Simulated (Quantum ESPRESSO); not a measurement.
# AlN (P6_3mc): zone-centre phonons, part 2 of 3

Aim: the zone-centre modes of AlN (P6_3mc).

Quantum ESPRESSO 7.5; DFT LDA, scalar-relativistic, plane waves, PseudoDojo norm-conserving pseudopotentials.

So far. Step 2 (A probe with smearing): A gap of 4.3 eV opens on this mesh, so the crystal is taken as an insulator; the start stands at -5.9 GPa. Step 4 (Self-consistent run for the response): The cell stands at 0.017 GPa, close enough for phonons. The relaxed cell has a = 3.082, c = 4.933 Å (conventional setting).

The database entry behind the starting cell differs from later determinations by our own check (inner coordinate u about 0.002 short), so it need not match the best structure at ambient conditions.

### Step 5. Zone-centre response

At q = 0 one unit cell holds all displacements; symmetry groups them into irreducible representations that are solved one by one. The response to a field gives ε∞ and the Born charges, which polar modes need.

Input file ph.in:

```
phonons
 &inputph
    prefix='x',
    outdir='./tmp',
    fildyn='g.dyn',
    tr2_ph=1.0d-18,
    epsil=.true.,
 /
0.000000000000 0.000000000000 0.000000000000
```

Run with:

```bash
OMP_NUM_THREADS=1 mpirun -n 8 ph.x -nk 8 -in ph.in > ph.out
```

What it wrote:

```text
[banners, grids, parts of the stress and lines that vanish by symmetry left out]
[banner, memory and clock lines left out]
Program PHONON v.7.5

     ./tmp/x.save/

     IMPORTANT: XC functional enforced from input :
     Exchange-correlation= PW
                           (   1   4   0   0   0   0   0)
     Any further DFT definition will be discarded
     Please, verify this is what you really want

     G-vector sticks info

     Reading collected, re-writing distributed wavefunctions in ./tmp/

     Number and degeneracy of irreps per q-point
       N         xq(1)         xq(2)         xq(3)   N irreps
       1   0.000000000   0.000000000   0.000000000       8
        1   1   1   1   2   2   2   2

     Calculation of q =    0.0000000   0.0000000   0.0000000

     phonons

     bravais-lattice index     =            4
     lattice parameter (alat)  =       5.8242  a.u.
     unit-cell volume          =     273.8651 (a.u.)^3
     number of atoms/cell      =            4
     number of atomic types    =            2
     kinetic-energy cut-off    =      92.0000  Ry
     charge density cut-off    =     368.0000  Ry
     convergence threshold     =      1.0E-18
     beta                      =       0.7000
     number of iterations used =            4
     Exchange-correlation= PW
                           (   1   4   0   0   0   0   0)

     celldm(1)=    5.82419  celldm(2)=    0.00000  celldm(3)=    1.60066
     celldm(4)=    0.00000  celldm(5)=    0.00000  celldm(6)=    0.00000

     crystal axes: (cart. coord. in units of alat)
               a(1) = (  1.0000  0.0000  0.0000 )
               a(2) = ( -0.5000  0.8660  0.0000 )
               a(3) = (  0.0000  0.0000  1.6007 )

     reciprocal axes: (cart. coord. in units 2 pi/alat)
               b(1) = (  1.0000  0.5774 -0.0000 )
               b(2) = (  0.0000  1.1547  0.0000 )
               b(3) = (  0.0000 -0.0000  0.6247 )

     Atoms inside the unit cell:

     Cartesian axes

     site n.  atom      mass           positions (alat units)
        1  Al     26.9815   tau(    1) = (   -0.00000    0.57735   -0.00156  )
        2  Al     26.9815   tau(    2) = (    0.50000    0.28868    0.79877  )
        3  N      14.0070   tau(    3) = (   -0.00000    0.57735    0.60981  )
        4  N      14.0070   tau(    4) = (    0.50000    0.28868    1.41014  )

     Computing dynamical matrix for
                    q = (   0.0000000   0.0000000   0.0000000 )

     13 Sym.Ops. (with q -> -q+G )

     G cutoff =  316.1981  (  32619 G-vectors)     FFT grid: ( 36, 36, 60)
     number of k points=    36
                       cart. coord. in units 2pi/alat
        k(    1) = (   0.0000000   0.0000000   0.0000000), wk =   0.0061728
        k(    2) = (   0.0000000   0.0000000   0.1561855), wk =   0.0123457
        k(    3) = (   0.0000000   0.0000000  -0.3123710), wk =   0.0061728
        [... further k-points left out ...]

     PseudoPot. # 1 for Al read from file:
     ./pseudo/Al.upf
     Pseudo is Norm-conserving + core correction, Zval =  3.0
     Using radial grid of 1854 points,  6 beta functions with:
                l(1) =   0
                l(2) =   0
                l(3) =   1
                l(4) =   1
                l(5) =   2
                l(6) =   2

     PseudoPot. # 2 for N  read from file:
     ./pseudo/N.upf
     Pseudo is Norm-conserving + core correction, Zval =  5.0
     Using radial grid of 1058 points,  4 beta functions with:
                l(1) =   0
                l(2) =   0
                l(3) =   1
                l(4) =   1

     Mode symmetry, C_6v (6mm)  point group:

     Electric field:
     Dielectric constant
     Born effective charges as d Force / d E

     Atomic displacements:
     There are    8 irreducible representations

     Representation     1      1 modes -  To be done

     Representation     2      1 modes -  To be done

     Representation     3      1 modes -  To be done

     Representation     4      1 modes -  To be done

     Representation     5      2 modes -  To be done

     Representation     6      2 modes -  To be done

     Representation     7      2 modes -  To be done

     Representation     8      2 modes -  To be done

     Alpha used in Ewald sum =   2.8000

     Electric Fields Calculation

      iter #   1   av.it.:   7.3
      thresh= 1.000E-02 alpha_mix =  0.700 |ddv_scf|^2 =  4.197E-08

      iter #   2   av.it.:  12.9
      thresh= 2.049E-05 alpha_mix =  0.700 |ddv_scf|^2 =  5.259E-10

      iter #   3   av.it.:  13.3
      thresh= 2.293E-06 alpha_mix =  0.700 |ddv_scf|^2 =  1.741E-10

      iter #   4   av.it.:  12.3
      thresh= 1.319E-06 alpha_mix =  0.700 |ddv_scf|^2 =  1.966E-11

      iter #   5   av.it.:  12.6
      thresh= 4.434E-07 alpha_mix =  0.700 |ddv_scf|^2 =  9.458E-14

      iter #   6   av.it.:  12.4
      thresh= 3.075E-08 alpha_mix =  0.700 |ddv_scf|^2 =  4.398E-16

      iter #   7   av.it.:  12.7
      thresh= 2.097E-09 alpha_mix =  0.700 |ddv_scf|^2 =  1.000E-17

      iter #   8   av.it.:  12.8
      thresh= 3.163E-10 alpha_mix =  0.700 |ddv_scf|^2 =  3.489E-20

     End of electric fields calculation

          Dielectric constant in cartesian axis

          (       4.347000850       0.000000000       0.000000000 )
          (      -0.000000000       4.347000850      -0.000000000 )
          (       0.000000000      -0.000000000       4.562027616 )

          Effective charges (d Force / dE) in cartesian axis without acoustic sum rule applied (asr)

           atom    1  Al    Mean Z*:        2.56237
      Ex  (        2.50837        0.00000        0.00000 )
      Ey  (        0.00000        2.50837        0.00000 )
      Ez  (        0.00000       -0.00000        2.67036 )
           atom    2  Al    Mean Z*:        2.56237
      Ex  (        2.50837        0.00000        0.00000 )
      Ey  (        0.00000        2.50837       -0.00000 )
      Ez  (        0.00000       -0.00000        2.67036 )
           atom    3  N     Mean Z*:       -2.56194
      Ex  (       -2.50838       -0.00000        0.00000 )
      Ey  (       -0.00000       -2.50838        0.00000 )
      Ez  (        0.00000        0.00000       -2.66906 )
           atom    4  N     Mean Z*:       -2.56194
      Ex  (       -2.50838        0.00000        0.00000 )
      Ey  (        0.00000       -2.50838        0.00000 )
      Ez  (        0.00000        0.00000       -2.66906 )

          Effective charges Sum: Mean:        0.00085
             -0.00003        0.00000        0.00000
              0.00000       -0.00003        0.00000
              0.00000        0.00000        0.00261

          Effective charges (d Force / dE) in cartesian axis with asr applied:
           atom    1  Al    Mean Z*:        2.56215
      E*x (        2.50838       -0.00000        0.00000 )
      E*y (        0.00000        2.50838        0.00000 )
      E*z (       -0.00000       -0.00000        2.66971 )
           atom    2  Al    Mean Z*:        2.56215
      E*x (        2.50838       -0.00000       -0.00000 )
      E*y (       -0.00000        2.50838       -0.00000 )
      E*z (       -0.00000       -0.00000        2.66971 )
           atom    3  N     Mean Z*:       -2.56215
      E*x (       -2.50838       -0.00000       -0.00000 )
      E*y (       -0.00000       -2.50838       -0.00000 )
      E*z (       -0.00000        0.00000       -2.66971 )
           atom    4  N     Mean Z*:       -2.56215
      E*x (       -2.50838        0.00000       -0.00000 )
      E*y (        0.00000       -2.50838        0.00000 )
      E*z (        0.00000        0.00000       -2.66971 )

     Representation #   1 mode #   1

     Self-consistent Calculation

      iter #   1   av.it.:   7.2
      thresh= 1.000E-02 alpha_mix =  0.700 |ddv_scf|^2 =  1.475E-06

      iter #   2   av.it.:  11.4
      thresh= 1.215E-04 alpha_mix =  0.700 |ddv_scf|^2 =  1.289E-08

      iter #   3   av.it.:  11.8
      thresh= 1.135E-05 alpha_mix =  0.700 |ddv_scf|^2 =  2.700E-10

      iter #   4   av.it.:  12.1
      thresh= 1.643E-06 alpha_mix =  0.700 |ddv_scf|^2 =  6.934E-11

      iter #   5   av.it.:  11.5
      thresh= 8.327E-07 alpha_mix =  0.700 |ddv_scf|^2 =  8.170E-13

      iter #   6   av.it.:  11.6
      thresh= 9.039E-08 alpha_mix =  0.700 |ddv_scf|^2 =  1.824E-15

[...]
End of self-consistent calculation

     Convergence has been achieved

     Representation #   2 mode #   2

     Self-consistent Calculation

[...]
End of self-consistent calculation

     Convergence has been achieved

     Representation #   3 mode #   3

     Self-consistent Calculation

[...]
End of self-consistent calculation

     Convergence has been achieved

     Representation #   4 mode #   4

     Self-consistent Calculation

[...]
End of self-consistent calculation

     Convergence has been achieved

     Representation #   5 modes #   5   6

     Self-consistent Calculation

[...]
End of self-consistent calculation

     Convergence has been achieved

     Representation #   6 modes #   7   8

     Self-consistent Calculation

[...]
End of self-consistent calculation

     Convergence has been achieved

     Representation #   7 modes #   9  10

     Self-consistent Calculation

[...]
End of self-consistent calculation

     Convergence has been achieved

     Representation #   8 modes #  11  12

     Self-consistent Calculation

      iter #   1   av.it.:   7.4
      thresh= 1.000E-02 alpha_mix =  0.700 |ddv_scf|^2 =  4.803E-07

      iter #   2   av.it.:  12.6
      thresh= 6.930E-05 alpha_mix =  0.700 |ddv_scf|^2 =  6.865E-09

      iter #   3   av.it.:  12.7
      thresh= 8.286E-06 alpha_mix =  0.700 |ddv_scf|^2 =  5.472E-11

      iter #   4   av.it.:  12.5
      thresh= 7.398E-07 alpha_mix =  0.700 |ddv_scf|^2 =  4.839E-13

      iter #   5   av.it.:  12.3
      thresh= 6.957E-08 alpha_mix =  0.700 |ddv_scf|^2 =  2.725E-15

      iter #   6   av.it.:  12.4
      thresh= 5.220E-09 alpha_mix =  0.700 |ddv_scf|^2 =  1.404E-17

      iter #   7   av.it.:  12.4
      thresh= 3.747E-10 alpha_mix =  0.700 |ddv_scf|^2 =  4.030E-19

     End of self-consistent calculation

     Convergence has been achieved

     Number of q in the star =    1
     List of q in the star:
          1   0.000000000   0.000000000   0.000000000

          Dielectric constant in cartesian axis

          (       4.347000850       0.000000000       0.000000000 )
          (      -0.000000000       4.347000850      -0.000000000 )
          (       0.000000000      -0.000000000       4.562027616 )

          Effective charges (d Force / dE) in cartesian axis without acoustic sum rule applied (asr)

           atom    1  Al    Mean Z*:        2.56237
      Ex  (        2.50837        0.00000        0.00000 )
      Ey  (        0.00000        2.50837        0.00000 )
      Ez  (        0.00000       -0.00000        2.67036 )
           atom    2  Al    Mean Z*:        2.56237
      Ex  (        2.50837        0.00000        0.00000 )
      Ey  (        0.00000        2.50837       -0.00000 )
      Ez  (        0.00000       -0.00000        2.67036 )
           atom    3  N     Mean Z*:       -2.56194
      Ex  (       -2.50838       -0.00000        0.00000 )
      Ey  (       -0.00000       -2.50838        0.00000 )
      Ez  (        0.00000        0.00000       -2.66906 )
           atom    4  N     Mean Z*:       -2.56194
      Ex  (       -2.50838        0.00000        0.00000 )
      Ey  (        0.00000       -2.50838        0.00000 )
      Ez  (        0.00000        0.00000       -2.66906 )

          Effective charges Sum: Mean:        0.00085
             -0.00003        0.00000        0.00000
              0.00000       -0.00003        0.00000
              0.00000        0.00000        0.00261

          Effective charges (d Force / dE) in cartesian axis with asr applied:
           atom    1  Al    Mean Z*:        2.56215
      E*x (        2.50838       -0.00000        0.00000 )
      E*y (        0.00000        2.50838        0.00000 )
      E*z (       -0.00000       -0.00000        2.66971 )
           atom    2  Al    Mean Z*:        2.56215
      E*x (        2.50838       -0.00000       -0.00000 )
      E*y (       -0.00000        2.50838       -0.00000 )
      E*z (       -0.00000       -0.00000        2.66971 )
           atom    3  N     Mean Z*:       -2.56215
      E*x (       -2.50838       -0.00000       -0.00000 )
      E*y (       -0.00000       -2.50838       -0.00000 )
      E*z (       -0.00000        0.00000       -2.66971 )
           atom    4  N     Mean Z*:       -2.56215
      E*x (       -2.50838        0.00000       -0.00000 )
      E*y (        0.00000       -2.50838        0.00000 )
      E*z (        0.00000        0.00000       -2.66971 )

     Diagonalizing the dynamical matrix

     q = (    0.000000000   0.000000000   0.000000000 )

 **************************************************************************
     freq (    1) =       0.036107 [THz] =       1.204404 [cm-1]
     freq (    2) =       0.036259 [THz] =       1.209455 [cm-1]
     freq (    3) =       0.036259 [THz] =       1.209455 [cm-1]
     freq (    4) =       7.242095 [THz] =     241.570272 [cm-1]
     freq (    5) =       7.242095 [THz] =     241.570272 [cm-1]
     freq (    6) =      16.633441 [THz] =     554.831857 [cm-1]
     freq (    7) =      18.748346 [THz] =     625.377520 [cm-1]
     freq (    8) =      20.171530 [THz] =     672.849800 [cm-1]
     freq (    9) =      20.171530 [THz] =     672.849800 [cm-1]
     freq (   10) =      20.491617 [THz] =     683.526769 [cm-1]
     freq (   11) =      20.491617 [THz] =     683.526769 [cm-1]
     freq (   12) =      22.061570 [THz] =     735.894766 [cm-1]
 **************************************************************************

     Mode symmetry, C_6v (6mm)  point group:

     freq (   1-   1) =          1.2  [cm-1]   --> A_1             I+R
     freq (   2-   3) =          1.2  [cm-1]   --> E_1             I+R
     freq (   4-   5) =        241.6  [cm-1]   --> E_2             R
     freq (   6-   6) =        554.8  [cm-1]   --> B_1
     freq (   7-   7) =        625.4  [cm-1]   --> A_1             I+R
     freq (   8-   9) =        672.8  [cm-1]   --> E_2             R
     freq (  10-  11) =        683.5  [cm-1]   --> E_1             I+R
     freq (  12-  12) =        735.9  [cm-1]   --> B_1
```

It took 2.1 min on 8 MPI ranks of Arm Neoverse V1, shared host.

Numbers from this step:

```
miss of the charge sum rule                                       : 0.002600 e
largest acoustic frequency at the zone centre before the sum rule : 1.21 cm⁻¹
highest optical zone-centre mode (no LO-TO term)                  : 735.9 cm⁻¹
lowest optical zone-centre mode                                   : 241.6 cm⁻¹
mean high-frequency dielectric constant                           : 4.419
largest Born charge in size (third of the trace)                  : 2.562 e
```

Born charge (rows field, columns displacement), before the sum rule (e), principal values of the symmetric part by kind of site:

| atom | atoms with these values | low | middle | high | mean |
| --- | --- | --- | --- | --- | --- |
| Al1 | 2 | 2.51 | 2.51 | 2.67 | 2.56 |
| N3 | 2 | -2.67 | -2.51 | -2.51 | -2.56 |

In full for Al1:

```
2.51 0.00 0.00
0.00 2.51 0.00
0.00 0.00 2.67
```

High-frequency dielectric tensor:

```
4.35 0.00 0.00
0.00 4.35 0.00
0.00 0.00 4.56
```

The acoustic modes at Γ come out as far as 1.2 cm⁻¹ from zero, where they should vanish, a small numerical error; the Born charges miss their sum rule by 0.0026 e, which is good.

### Step 6. Modes with the sum rule

A rigid shift of the crystal must cost nothing, but grids and finite bases break this; the acoustic sum rule is imposed before the matrix is diagonalised again. With Born charges the intensities follow, and the static dielectric tensor.

Input file dynmat.in:

```
 &input
    fildyn='g.dyn',
    asr='crystal',
    fileig='dynmat.eig',
    lperm=.true.,
 /
```

Run with:

```bash
dynmat.x -in dynmat.in > dynmat.out
```

What it wrote:

```text
[banner, memory and clock lines left out]
Program DYNMAT v.7.5

     Reading Dynamical Matrix from file g.dyn
     ...Force constants read
     ...epsilon and Z* read
     Acoustic Sum Rule: || Z*(ASR) - Z*(orig)|| =    1.303047E-03
     Acoustic Sum Rule: ||dyn(ASR) - dyn(orig)||=    6.919733E-06
     A direction for q was not specified:TO-LO splitting will be absent

     Polarizability (A^3 units)
     multiply by 0.467386 for Clausius-Mossotti correction
        10.809015   -0.000000    0.000000
         0.000000   10.809015   -0.000000
         0.000000   -0.000000   11.503436

     IR activities are in (D/A)^2/amu units

# mode   [cm-1]    [THz]      IR
    1     -0.00   -0.0000    0.0000
    2     -0.00   -0.0000    0.0000
    3     -0.00   -0.0000    0.0000
    4    241.57    7.2421    0.0000
    5    241.57    7.2421    0.0000
    6    554.83   16.6334    0.0000
    7    625.38   18.7483   35.6679
    8    672.85   20.1715    0.0000
    9    672.85   20.1715    0.0000
   10    683.53   20.4916   31.4872
   11    683.53   20.4916   31.4872
   12    735.89   22.0616    0.0000

Electronic dielectric permittivity tensor (relative, adimensional)
         4.347001   -0.000000    0.000000
         0.000000    4.347001   -0.000000
         0.000000   -0.000000    4.562028

 ... with zone-center polar mode contributions
         7.888913   -0.000000    0.000000
        -0.000000    7.888913   -0.000000
         0.000000   -0.000000    9.355023

[end of the log left out, with the tail of the file of modes that dynmat.x writes under the same name]
```

It took 0.45 s on 1 thread.

Numbers from this step:

```
mean static dielectric constant : 8.378
```

Unit eigenvectors of the mass-weighted matrix after the sum rule; no LO-TO term. The modes at Γ (shares of kinetic energy by element, %):

| mode | frequency (cm⁻¹) | symmetry | Al % | N % |
| --- | --- | --- | --- | --- |
| 1 | 0.0 | acoustic | 66 | 34 |
| 2 | 0.0 | acoustic | 66 | 34 |
| 3 | 0.0 | acoustic | 66 | 34 |
| 4 | 241.6 | E2 | 71 | 29 |
| 5 | 241.6 | E2 | 71 | 29 |
| 6 | 554.8 | B1 | 100 | 0 |
| 7 | 625.4 | A1 | 34 | 66 |
| 8 | 672.8 | E2 | 29 | 71 |
| 9 | 672.8 | E2 | 29 | 71 |
| 10 | 683.5 | E1 | 34 | 66 |
| 11 | 683.5 | E1 | 34 | 66 |
| 12 | 735.9 | B1 | 0 | 100 |

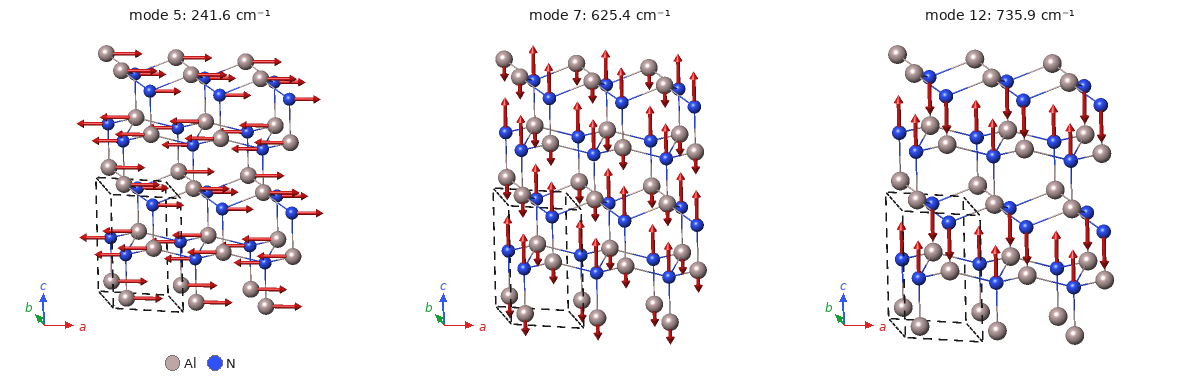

Displacement patterns of modes 5, 7 and 12 at Γ; arrows are exaggerated. 3×2×2 cells are drawn. Some periodic images of atoms are drawn too.

Degenerate modes summed, no LO-TO term. Lines of the infrared spectrum (strongest = 100):

| position (cm⁻¹) | lines merged | label | IR intensity, relative |
| --- | --- | --- | --- |
| 242 | 2 | E2 | 0.0 |
| 555 | 1 | B1 | 0.0 |
| 625 | 1 | A1 | 57 |
| 673 | 2 | E2 | 0.0 |
| 684 | 2 | E1 | 100 |
| 736 | 1 | B1 | 0.0 |

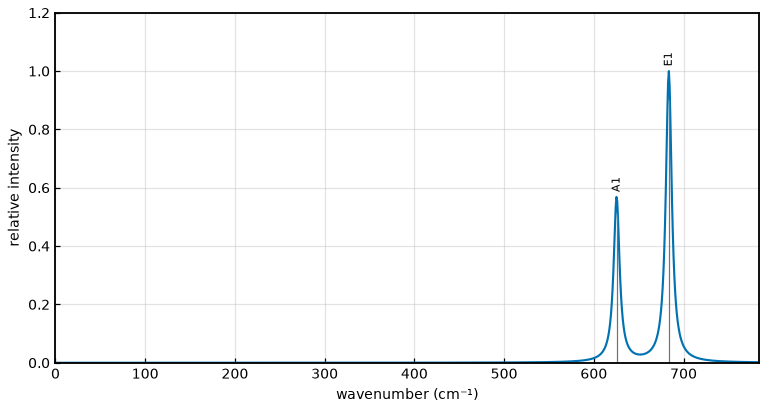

The infrared spectrum, broadened with Lorentzians of width 8 cm⁻¹; bars mark the lines.

Static dielectric tensor (ions relaxed, fixed cell):

```
7.89 0.00 0.00
0.00 7.89 0.00
0.00 0.00 9.36
```

The rule moves no optical mode by more than 0.1 cm⁻¹.

(Part 2 of 3 ends here.)

[Host names and launcher messages were left out of these logs when they were recorded.]

[Logs are printed without paths, hosts, clocks, repeated set-up lines and the standing remarks that a program may print on its own settings, such as how far it seeks lower states.]

[Hosts, paths, dates, database ids (printed as entryN), source tags and the programs' standing remarks are cut or masked in the printed files.]
